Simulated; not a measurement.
# Single-point calculation of Ga2Pt

System: Ga2Pt (3 atoms in the cell).
Method: DFT PBE, scalar-relativistic, plane waves, PAW, no spin polarisation.

The structure derives from an entry of the Crystallography Open Database. It belongs to a series of runs on one base structure; here: bulk in the cell of the (1 1 1) plane. Figures and captions count atoms from 1; the log counts them from 0 in places.

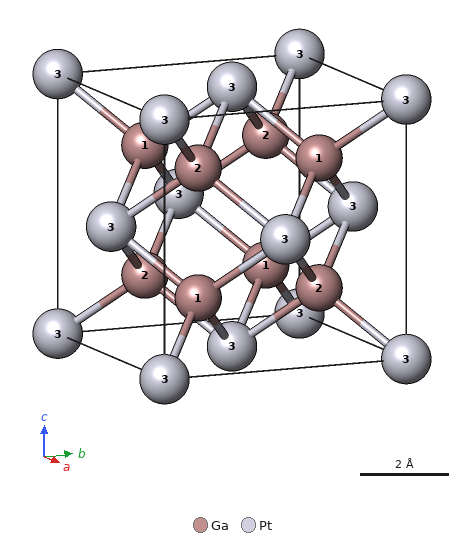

The structure as given in the input (ball-and-stick view of the cell 4 times as large as that of the calculation, set on its symmetry axes, seen slightly off an axis; atoms are numbered from 1 in the order of the input). An atom can appear more than once, as a periodic image.

Input file:
```yaml
crystal:
  lattice:
    - [4.2484265311, 0.0, 0.0]
    - [-2.1242132655, 3.679245302, 0.0]
    - [2.1242132655, 1.2264151007, 3.4688257369]
  atoms:
    - { symbol: Ga, position: [0.5, 0.75, 0.75] }
    - { symbol: Ga, position: [0.5, 0.25, 0.25] }
    - { symbol: Pt, position: [0.0, 0.0, 0.0] }
basis:
  ecutwfc: 420
kpoints:
  mp_grid: { grid: [9, 9, 10] }
hamiltonian:
  xc: pbe
scf:
  occupations: { method: gaussian, width: 0.1 }
output:
  forces: true
  stress: true
  eigenvalues: true
  write_density: true
  write_potential: true
  elf: true
  volumetric_format: npy
```

Run on 2 threads of AMD EPYC (Zen 5), 16 GiB of memory available, shared host.

Run as:
```bash
dft run input.yaml --threads 2 --pin off --max-ram 6144MiB --backend cpu --events-out ev --progress --plain --runs-dir out
```

Output:
```
Warning: crystal.symmetry: narrowed to the stabiliser of the k-point mesh — unitary ops 48 → 4; excluded 44 operations that carry a point of the 9×9×10 mesh (shift [0, 0, 0]) off the mesh (the run samples exactly the mesh kpoints.mp_grid names, as under crystal.symmetry.detect: false, and its converged state has the mesh's symmetry, not the crystal's; ε∞, the Born charges and the force constants of a linear response (`dielectric:` by the response, `phonons.method: dfpt`) are averaged over those of the crystal's operations that the state keeps within a tolerance, where `mesh_tensors`, `unaveraged_element` or `gamma_mean_max_change_ev_ang2` stands beside them; a row that `dielectric.field_direction` solves alone is averaged likewise, with nothing beside; a Γ-centred mesh of equal divisions is mapped onto itself by every operation and keeps the whole group, as does a half-shifted one under kpoints.further_shifts: images)
Engine: dft, x86_64-unknown-linux-gnu
Pseudopotentials: kind: paw
Pseudopotential: Ga, paw, valence charge 13, recommended cutoff 420 eV (normal), Ga.paw
Pseudopotential: Pt, paw, valence charge 18, recommended cutoff 420 eV (normal), Pt.paw
Functional definition: PBE
  parameter kappa = 0.804
  parameter beta = 0.06672455060314922
  exchange = pbe_x(kappa = kappa, mu = beta*pi^2/3)
  correlation = pbe_c(beta = beta)
Crystal: 3 atoms, lattice volume = 54.221 Å³
Basis set: ecut = 420 eV, 1067 PW (Γ), exchange–correlation on 60×60×60 points (8 copies of the dense FFT grid, shifted against one another)
Bands: 27, of which v1, the nominal top of the filled ones, is band 22 counted from 1 (21 counted from 0)
Symmetry: 4 space group operations
k-points: 230 of 810
Non-local potential: Ga, projectors of the file, l = 0: 2, l = 1: 2, l = 2: 3, l = 3: 1
Non-local potential: Pt, projectors of the file, l = 0: 3, l = 1: 2, l = 2: 2, l = 3: 1
PAW form: soft (Blöchl's): semilocal exchange-correlation on the pseudo side does not see the compensation charge
PAW one-centre angular grid: Ga, 590 points (default); XC on 64 Gauss nodes
PAW one-centre angular grid: Pt, 590 points (default); XC on 64 Gauss nodes
Initial density: superposition of atomic densities (neutral atoms: chi_scale 0, normalization atom), corrected by the library's trained network
Initial wavefunctions: pseudopotential atomic-orbital guess
Functional: x = pbe(κ = 0.804, μ = 0.2195149727645171), c = pbe(β = 0.06672455060314922)
SCF iter   1: F=—  HF=-20090.779300 eV  |F-HF|=—  |Δ(HF+E_count)|=         —  Δρ=1.85e-3  dr2=2.43e-3  ethr=1.77e-3  ⟨swp⟩=5.4  Hψ=23648  notcnv=0
preconditioner: auto → Kerker (q_TF=auto, 2.635 Å⁻¹)  [metal: Δε(μ)=0.015 eV  Ē_g=14.608 eV  σ=0.100 eV  W_gap=0.09  n_scr=14 (ndim 8)  ℏωp=30.3 eV  f_vac=0.043  D(μ)=0.95/eV (n_scr^D=0)]
SCF iter   2: F=—  HF=-20090.779815 eV  |F-HF|=—  |Δ(HF+E_count)|=   5.15e-4  Δρ=6.72e-4  dr2=1.42e-4  ethr=5.52e-6  ⟨swp⟩=2.6  Hψ=13113  notcnv=0
SCF iter   3: F=—  HF=-20090.779932 eV  |F-HF|=—  |Δ(HF+E_count)|=   1.17e-4  Δρ=3.46e-4  dr2=3.71e-5  ethr=3.23e-7  ⟨swp⟩=2.7  Hψ=10580  notcnv=0
SCF iter   4: F=—  HF=-20090.779963 eV  |F-HF|=—  |Δ(HF+E_count)|=   3.09e-5  Δρ=1.06e-4  dr2=2.78e-6  ethr=8.43e-8  ⟨swp⟩=2.0  Hψ=10142  notcnv=0
SCF iter   5: F=—  HF=-20090.779961 eV  |F-HF|=—  |Δ(HF+E_count)|=   2.06e-6  Δρ=3.39e-5  dr2=4.13e-7  ethr=6.31e-9  ⟨swp⟩=2.0  Hψ=10274  notcnv=0
SCF iter   6: F=-20090.779961 eV  HF=-20090.779961 eV  |F-HF|=3.78e-8  |Δ(HF+E_count)|=   5.50e-7  Δρ=7.23e-6  dr2=3.29e-8  ethr=2.27e-10  ⟨swp⟩=10.1  Hψ=45101  notcnv=0
SCF 1 converged in 6 iterations: F = -20090.779961 eV  dr2 = 3.29e-8
  greatest PAW one-centre occupation: 1.000 electrons in one spin orbital (limit 2), on the Pt atom at site 2 (counted from 0), in its partial waves of l = 0
```

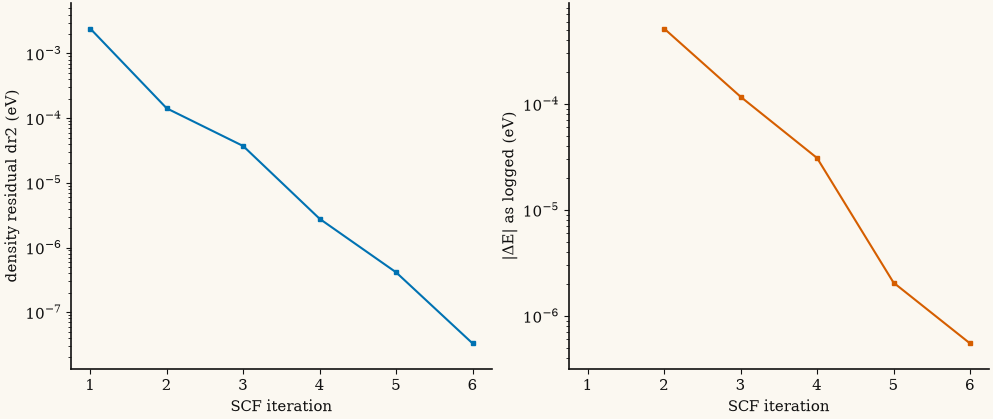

Convergence of the self-consistent field: density residual dr2 and size of the energy change against the SCF iteration. The residual falls at every step.

```
SCF converged after 6 iterations
Free energy (F): -20090.779961 eV
Harris-Foulkes:  -20090.779961 eV  (|F-HF|=3.78e-8)
Internal energy: -20090.775088 eV  (E = F + TS)
E sigma→0 (E₀):  -20090.777525 eV
Entropy (-TS):   -0.004873 eV (-1.624 meV/atom)
Fermi energy:    12.980961 eV
--- Per-component energies (eV) ---
  E_band       = -306.656676
  E_kinetic    = 870.046697
  E_local      = -5703.986803  (includes V_loc(G=0)·N_el)
  E_nonlocal   = 1048.649236
  E_hartree    = 2506.149854
  E_xc         = -400.421769
  E_vxc        = -419.484768  (∫ρ·V_xc dr)
  E_paw        = -13433.179156  (= ΣΔE_a)
  E_vpaw       = -1114.174580  (= ΣTr[D̂ρ^β])
  E_aug_tail   = -0.000028  (compensation charges beyond the density's cutoff)
  E_ewald      = -4978.033119
  E_smearing   = -0.004873  (= −TS)
  E_closure    = 0.000000  (closes the sum)
  Σ components = -20090.779961   (vs F -20090.779961, Δ=0.00e0)
--- Forces (eV/Å), atoms counted from 1 ---
  atom   1  Ga     0.00729681     0.00421282    -0.00332105
  atom   2  Ga    -0.00729681    -0.00421282     0.00332105
  atom   3  Pt    -0.00000000    -0.00000000     0.00000000
  max |Σ_I F_I| component: 4.34e-19 eV/Å
--- Stress (GPa, compression-positive) ---
       -0.069144       0.011737       0.048248
        0.011737      -0.082696       0.027856
        0.048248       0.027856       0.069282
  P = ⅓ Tr σ = -0.0275 GPa (-0.275 kbar)
--- Band table (eV; the first three rows and the last of 230) ---
  k-point 0: bands = ["-85.6363", "-39.8779", "-39.8777", "-39.8749", "-2.0048", "-2.0042", "-1.9140", "-1.9140", "-1.9132", "-1.7628", "-1.7628", "-1.7620", "-1.6425", "-1.6419", "2.2268", "8.2002", "8.2005", "8.2019", "9.8142", "9.8151", "12.8586", "17.9628", "17.9635", "17.9642", "18.0178", "18.0189", "18.0203"]
  k-point 1: bands = ["-85.6363", "-39.8779", "-39.8777", "-39.8750", "-1.9958", "-1.9952", "-1.9153", "-1.9103", "-1.9101", "-1.7661", "-1.7660", "-1.7624", "-1.6518", "-1.6512", "2.3625", "8.0045", "8.2554", "8.2560", "9.7887", "9.7895", "13.0610", "15.9391", "17.0214", "17.0219", "18.6035", "18.6070", "18.6071"]
  k-point 2: bands = ["-85.6363", "-39.8780", "-39.8779", "-39.8754", "-1.9699", "-1.9693", "-1.9164", "-1.8995", "-1.8994", "-1.7761", "-1.7760", "-1.7676", "-1.6784", "-1.6777", "2.7609", "7.5445", "8.3954", "8.3959", "9.7436", "9.7443", "12.8524", "14.7097", "16.0496", "16.0500", "17.9677", "18.5162", "18.5168"]
  k-point 229: bands = ["-85.6363", "-39.8790", "-39.8784", "-39.8759", "-1.8837", "-1.8606", "-1.8581", "-1.8564", "-1.8457", "-1.8230", "-1.8204", "-1.8141", "-1.7938", "-1.7930", "4.7194", "6.1023", "8.5980", "8.7108", "9.6237", "9.8931", "9.9270", "13.4317", "13.9988", "15.9453", "17.2861", "18.5910", "18.7110"]
```

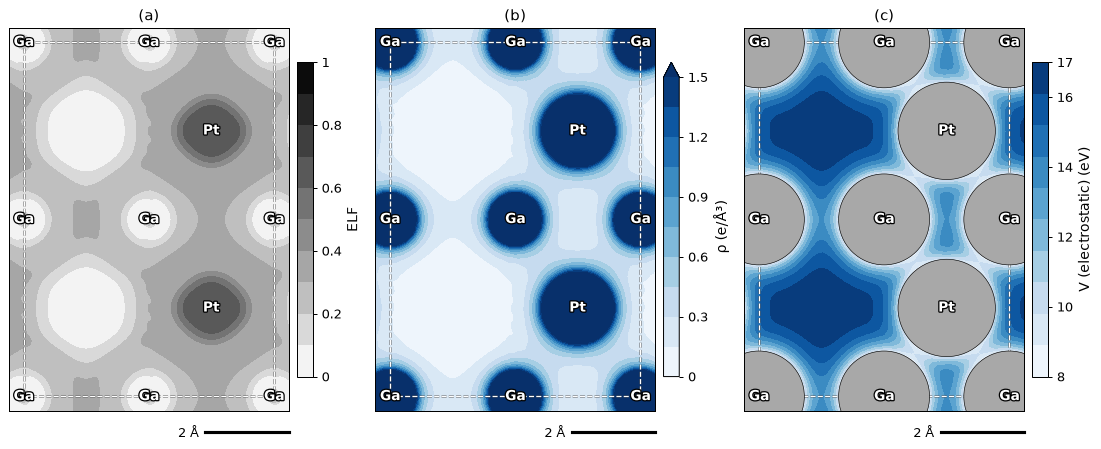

(a) ELF; (b) valence electron density; (c) electrostatic potential energy of an electron on the (011) plane of the conventional cell. Grey discs, where drawn, cover atomic cores. Atoms in the plane: Ga and Pt. Ga–Pt (2.60 Å): ρ is about 0.41 e/Å³ halfway; the ELF is about 0.40 at the midpoint (no localised pair between them). Away from the nuclei the density in this plane falls to 0.02 e/Å³ at its lowest. The strong features right at Pt lie inside the PAW spheres (semicore, d or f shells) and say nothing about bonding. Outside the cores the potential energy rises away from the atoms and is highest about 2.6 Å from the nearest atoms; outside the discs it spans about 9 eV, and its zero is arbitrary. In a PAW calculation such maps are meaningful between the atoms, not at the nuclei.

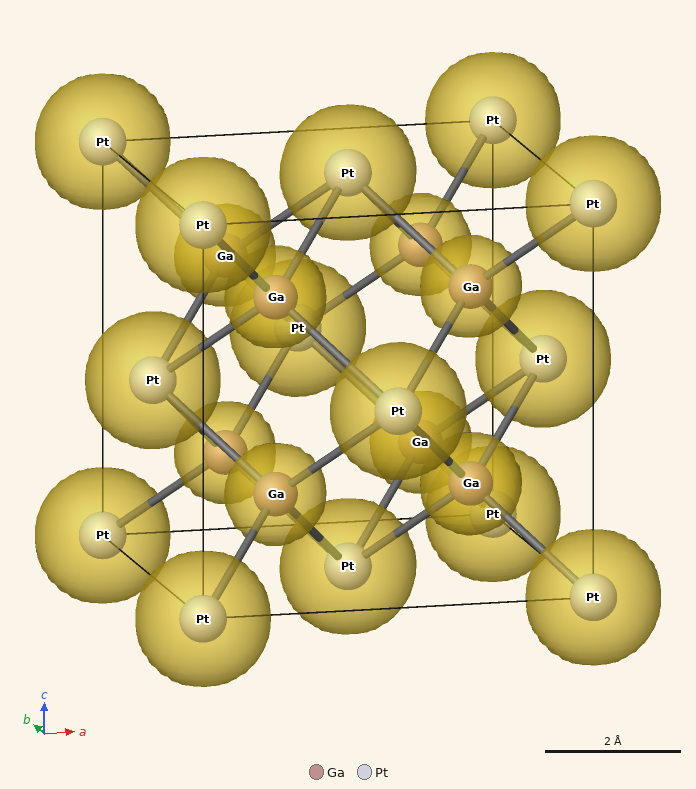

Isosurface of the valence pseudo-density at 0.8 e/Å³ (yellow), seen slightly off an axis. Sticks mark near contacts. The outline is the cell set on symmetry axes. At this value the density breaks into separate islands; it holds about 75 % of the electrons treated as valence (semicore included). It is pinched off along the Ga–Pt (2.60 Å) contacts. On the grid the lowest density along these lines, outside the cores, is 0.38 e/Å³ (Ga–Pt, 2.60 Å).

Results in brief:

- outcome: converged
- space group (tolerance 0.01 Å): Fm-3m (225)
- electrons treated: 44
- free energy: −20090.7800 eV
- Fermi energy: 12.981 eV
- gap on the k-point mesh: none (metallic)
- pressure: −0.03 GPa
- largest force (length of the vector): 0.009 eV/Å
- wall time: 3.2 s (CPU time 6.3 s)
- peak memory: 0.6 GiB

The program warns: the k-point mesh lowers the symmetry that the run can use. Spin–orbit coupling is left out, which matters for Pt.
